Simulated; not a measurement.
# RbAlF₄ seen along its three axes

RbAlF₄ (space group P4/mbm, No. 127); a = 5.081 Å and c = 6.226 Å. Cell and atoms were relaxed with PBEsol with D3(BJ) dispersion.

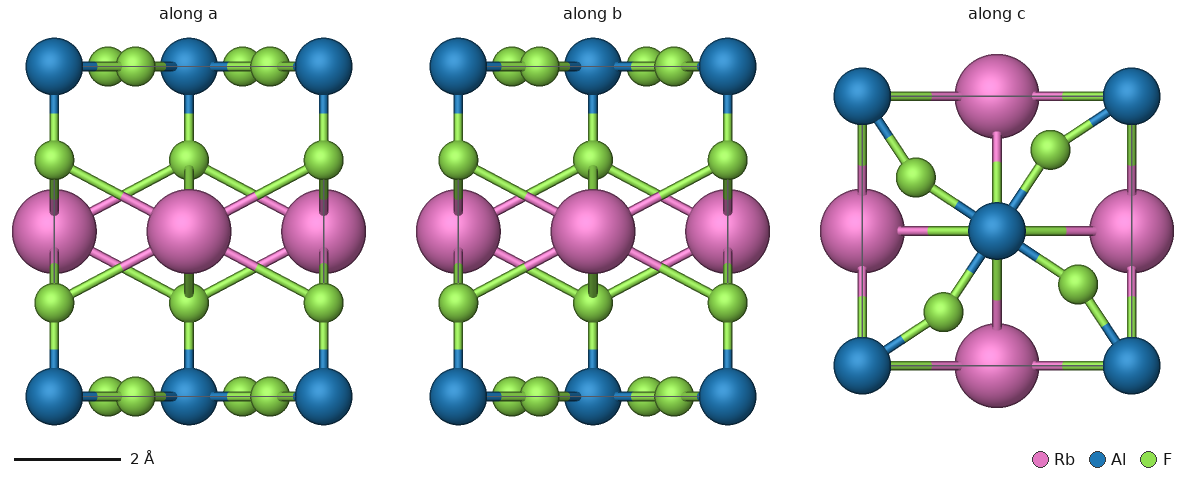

Down c the outline of the cell is a square, 5.08 Å on a side. The other two views show the cell's height c = 6.23 Å.

Atoms that lie behind one another merge in such a view: the 32 balls drawn show at 23 places down a, 23 places down b and 13 places down c.

The relaxed cell's volume is 3.2 % smaller than the measured one.

The run (cell relaxation, PBEsol-D3(BJ), RbAlF4, 12 atoms, k-mesh 5×5×4, cutoff 420 eV) took 25 s on 4 threads of Arm Neoverse V1, shared host.
